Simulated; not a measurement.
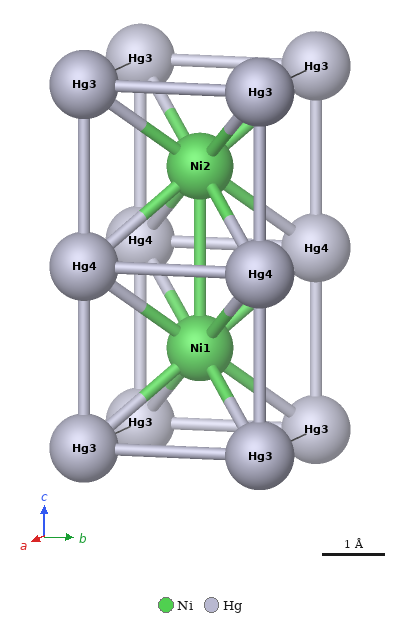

Figure 1. The structure (ball-and-stick view of the cell of the calculation, seen slightly off an axis; atoms are numbered from 1 in the order of the input).

## Run report: NiHg, single-point calculation

NiHg (P4/mmm, 4 atoms in the cell), computed with DFT, PBEsol, PAW with the program's default frozen-core files, scalar-relativistic, no spin polarisation.

The structure derives from an entry of the Crystallography Open Database. It belongs to a series of runs on one base structure; here: no spin polarisation, PAW files. Figures and captions count atoms from 1; the log counts them from 0 in places.

The input
```yaml
crystal:
  lattice:
    - [0.0, 0.0, 3.14]
    - [2.9839906166, 0.0, 0.0]
    - [0.0, 5.9679812332, 0.0]
  atoms:
    - { symbol: Ni, position: [0.5, 0.5, 0.25] }
    - { symbol: Ni, position: [0.5, 0.5, 0.75] }
    - { symbol: Hg, position: [0.0, 0.0, 0.0] }
    - { symbol: Hg, position: [0.0, 0.0, 0.5] }
kpoints:
  mp_grid: { grid: [11, 12, 6] }
scf:
  occupations: { method: fermi_dirac, width: 0.1 }
  lower_state_search: "off"
hamiltonian:
  xc: pbesol
  pseudopotentials: { kind: paw }
output:
  forces: true
  stress: true
  eigenvalues: true
```

Launched with:
```bash
dft run input.yaml --threads 2 --pin off --max-ram 6144MiB --backend cpu --events-out ev --progress --plain --runs-dir out
```

The program's output
```
Engine: dft, x86_64-unknown-linux-gnu
Pseudopotentials: kind: paw
Pseudopotential: Ni, paw, valence charge 18, recommended cutoff 420 eV (normal), Ni.paw
Pseudopotential: Hg, paw, valence charge 20, recommended cutoff 420 eV (normal), Hg.paw
Functional definition: PBEsol
  exchange = pbesol_x
  correlation = pbesol_c
Crystal: 4 atoms, lattice volume = 55.918 Å³
Basis set: ecut = 420 eV, 1097 PW (Γ), exchange–correlation on 48×40×80 points (8 copies of the dense FFT grid, shifted against one another)
Bands: 46, of which v1, the nominal top of the filled ones, is band 38 counted from 1 (37 counted from 0)
Symmetry: 16 space group operations
Space group: P4/mmm (ITA 123), of the structure as read, at distance tolerance 3.8e-5 Å
k-points: 168 of 792
Non-local potential: Ni, projectors of the file, l = 0: 3, l = 1: 2, l = 2: 3, l = 3: 1
Non-local potential: Hg, projectors of the file, l = 0: 3, l = 1: 2, l = 2: 2, l = 3: 1
PAW form: soft (Blöchl's): semilocal exchange-correlation on the pseudo side does not see the compensation charge
PAW frozen core: Ni, regenerated for the run's functional, and the local potential with it (the file was generated under x = pbe(κ = 0.804, μ = 0.2195149727645171), c = pbe(β = 0.06672455060314922))
PAW frozen core: Hg, regenerated for the run's functional, and the local potential with it (the file was generated under x = pbe(κ = 0.804, μ = 0.2195149727645171), c = pbe(β = 0.06672455060314922))
PAW one-centre angular grid: Ni, 590 points (default); XC on 64 Gauss nodes
PAW one-centre angular grid: Hg, 590 points (default); XC on 64 Gauss nodes
Initial density: superposition of atomic densities (neutral atoms: chi_scale 0, normalization atom), corrected by the library's trained network
Initial wavefunctions: pseudopotential atomic-orbital guess
Functional: x = pbesol(κ = 0.804, μ = 0.12345679012345678), c = pbesol(β = 0.046)
SCF iter   1: F=—  HF=-38945.472262 eV  |F-HF|=—  |Δ(HF+E_count)|=         —  Δρ=1.94e-2  dr2=1.27e-1  ethr=1.77e-3  ⟨swp⟩=5.5  Hψ=24782  notcnv=0  defer=154
preconditioner: auto → Kerker (q_TF=auto, 2.871 Å⁻¹)  [metal: Δε(μ)=0.029 eV  Ē_g=11.141 eV  σ=0.100 eV  W_gap=0.07  n_scr=16 (ndim 8)  ℏωp=32.9 eV  f_vac=0.000  D(μ)=2.18/eV (n_scr^D=16)]
SCF iter   2: F=—  HF=-38945.457052 eV  |F-HF|=—  |Δ(HF+E_count)|=   1.52e-2  Δρ=6.11e-3  dr2=1.44e-2  ethr=1.67e-4  ⟨swp⟩=2.0  Hψ=10025  notcnv=0  defer=245
SCF iter   3: F=—  HF=-38945.454817 eV  |F-HF|=—  |Δ(HF+E_count)|=   2.24e-3  Δρ=1.28e-3  dr2=8.10e-4  ethr=1.89e-5  ⟨swp⟩=1.7  Hψ=9531  notcnv=0  defer=245
SCF iter   4: F=—  HF=-38945.454678 eV  |F-HF|=—  |Δ(HF+E_count)|=   1.38e-4  Δρ=2.08e-4  dr2=8.57e-6  ethr=1.07e-6  ⟨swp⟩=2.1  Hψ=11862  notcnv=0  defer=245
SCF iter   5: F=—  HF=-38945.454644 eV  |F-HF|=—  |Δ(HF+E_count)|=   3.39e-5  Δρ=4.73e-5  dr2=7.37e-7  ethr=1.13e-8  ⟨swp⟩=2.0  Hψ=13645  notcnv=0  defer=245
SCF iter   6: F=-38945.454644 eV  HF=-38945.454644 eV  |F-HF|=2.47e-8  |Δ(HF+E_count)|=   2.00e-8  Δρ=1.39e-5  dr2=9.92e-8  ethr=1.32e-10  ⟨swp⟩=8.5  Hψ=34497  notcnv=0
SCF 1 converged in 6 iterations: F = -38945.454644 eV  dr2 = 9.92e-8
  greatest PAW one-centre occupation: 1.002 electrons in one spin orbital (limit 2), on the Ni atom at site 1 (counted from 0), in its partial waves of l = 1
SCF converged after 6 iterations
Free energy (F): -38945.454644 eV
Harris-Foulkes:  -38945.454644 eV  (|F-HF|=2.47e-8)
Internal energy: -38945.384454 eV  (E = F + TS)
E sigma→0 (E₀):  -38945.419549 eV
Entropy (-TS):   -0.070191 eV (-17.548 meV/atom)
Fermi energy:    20.539288 eV
--- Per-component energies (eV) ---
  E_band       = -1043.510633
  E_kinetic    = 1784.548166
  E_local      = -10980.170082  (includes V_loc(G=0)·N_el)
  E_nonlocal   = 1439.528450
  E_hartree    = 4708.277055
  E_xc         = -610.251811
  E_vxc        = -746.715093  (∫ρ·V_xc dr)
  E_paw        = -22803.633007  (= ΣΔE_a)
  E_vpaw       = -1957.287616  (= ΣTr[D̂ρ^β])
  E_aug_tail   = 0.002571  (compensation charges beyond the density's cutoff)
  E_ewald      = -12484.737676
  E_core_change = 1.051880  (= ΣΔE_core)
  E_smearing   = -0.070191  (= −TS)
  E_closure    = -0.000000  (closes the sum)
  Σ components = -38945.454644   (vs F -38945.454644, Δ=0.00e0)
--- Forces (eV/Å), atoms counted from 1 ---
  atom   1  Ni     0.00000000     0.00000000     0.00000000
  atom   2  Ni     0.00000000     0.00000000     0.00000000
  atom   3  Hg    -0.00000000     0.00000000     0.00000000
  atom   4  Hg    -0.00000000    -0.00000000     0.00000000
  max |Σ_I F_I| component: 1.06e-29 eV/Å
--- Stress (GPa, compression-positive) ---
        9.544486       0.000000      -0.000000
        0.000000       9.544488       0.000000
       -0.000000       0.000000       8.998773
  P = ⅓ Tr σ = 9.3626 GPa (93.626 kbar)
--- Band table (eV; the first three rows and the last of 168) ---
  k-point 0: bands = ["-94.9970", "-94.9956", "-81.8417", "-81.8409", "-43.4142", "-43.3691", "-43.3656", "-43.3656", "-43.3595", "-43.3574", "-42.4330", "-42.4167", "-42.4132", "-42.4132", "-42.4084", "-42.4035", "9.5351", "11.5128", "11.6051", "11.6438", "12.1113", "12.8413", "13.0628", "13.5579", "13.5579", "13.7341", "13.8138", "15.0381", "16.4344", "18.3770", "18.7470", "18.8524", "18.9526", "19.0213", "19.4456", "19.7968", "19.7968", "19.8002", "20.3269", "25.7184", "27.3875", "27.3875", "32.2574", "32.4141", "32.9777", "33.8909"]
  k-point 1: bands = ["-94.9969", "-94.9957", "-81.8417", "-81.8410", "-43.4110", "-43.3689", "-43.3685", "-43.3651", "-43.3601", "-43.3579", "-42.4316", "-42.4165", "-42.4145", "-42.4134", "-42.4081", "-42.4038", "9.6756", "11.4959", "11.5757", "11.6907", "12.0697", "12.8863", "13.1052", "13.5067", "13.5742", "13.6863", "13.7957", "14.1582", "17.4048", "18.4218", "18.7976", "18.8537", "18.9969", "19.0016", "19.4702", "19.6941", "19.7254", "19.7742", "20.4451", "26.0246", "26.4291", "27.6655", "31.2002", "32.4990", "32.7026", "32.8913"]
  k-point 2: bands = ["-94.9967", "-94.9959", "-81.8415", "-81.8411", "-43.4021", "-43.3778", "-43.3667", "-43.3636", "-43.3619", "-43.3595", "-42.4280", "-42.4182", "-42.4158", "-42.4141", "-42.4071", "-42.4047", "10.0719", "11.1596", "11.7022", "11.8948", "11.9643", "13.0113", "13.0866", "13.2227", "13.3692", "13.5580", "13.6192", "13.7470", "18.4688", "18.5772", "18.8043", "18.9451", "18.9824", "19.1246", "19.4495", "19.5364", "19.5390", "19.7118", "21.0790", "24.5346", "26.8661", "28.4488", "29.5772", "31.0814", "32.6507", "32.7477"]
  k-point 167: bands = ["-94.9943", "-94.9943", "-81.8401", "-81.8401", "-43.4139", "-43.4139", "-43.3879", "-43.3879", "-43.3816", "-43.3816", "-42.4270", "-42.4270", "-42.4235", "-42.4235", "-42.4110", "-42.4110", "11.6469", "11.6469", "12.2725", "12.2725", "12.4460", "12.4460", "13.0368", "13.0368", "14.4198", "14.4198", "17.1570", "17.1570", "17.9181", "17.9181", "18.0125", "18.0125", "19.4923", "19.4923", "19.8909", "19.8909", "22.1182", "22.1182", "22.2469", "22.2469", "23.2616", "23.2616", "25.3079", "25.3079", "30.5495", "30.5495"]
```

Summary

```json
{"quantity": "outcome", "value": "converged"}
{"quantity": "space group (tolerance 0.01 Å)", "value": "P4/mmm (123)"}
{"quantity": "electrons treated", "value": "76"}
{"quantity": "free energy", "value": "−38945.4546 eV"}
{"quantity": "Fermi energy", "value": "20.539 eV"}
{"quantity": "pressure", "value": "9.36 GPa"}
{"quantity": "largest force (length of the vector)", "value": "under 0.001 eV/Å"}
{"quantity": "hardware", "value": "2 threads of Intel Xeon (Granite Rapids), 64 GiB of memory available, shared host"}
{"quantity": "wall time", "value": "7.3 s (CPU time 14 s)"}
{"quantity": "peak memory", "value": "0.59 GiB"}
```

Notes

The run has no spin polarisation, so a magnetic state may lie lower. Spin–orbit coupling is left out, which matters for Hg. The cell is under a pressure of 9.4 GPa at this level, so it is not at its equilibrium volume.
